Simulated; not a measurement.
# Atoms in Bi₂AuO₅

Bi₂AuO₅ in the tetragonal space group P4/ncc, a = 8.636 Å and c = 5.769 Å. Cell and atoms were relaxed with PBEsol.

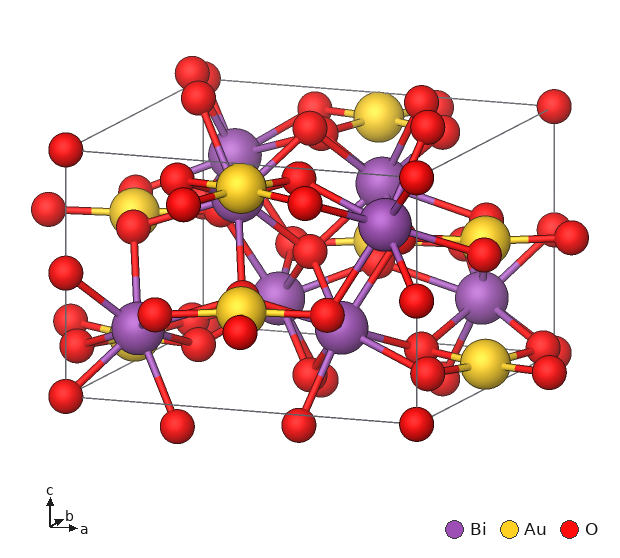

The frame is the conventional cell. Atoms beyond the cell are drawn where they complete the neighbours of those inside.

Each Bi has eight O neighbours, two at 2.31 Å and six at 2.44–2.54 Å. Each Au has four O neighbours, 1.97 Å away, in a flat square. The bonds link all atoms into one three-dimensional net.

With 4 formula units in a cell of 430.2 Å³ the density is 10.73 g/cm³. The run says nothing on whether this crystal structure is the stable one.

Run time: 4.6 min on 4 threads of Arm Neoverse V1, shared host (cell relaxation, PBEsol, Bi2AuO5, 32 atoms, k-mesh 5×5×7, cutoff 420 eV).
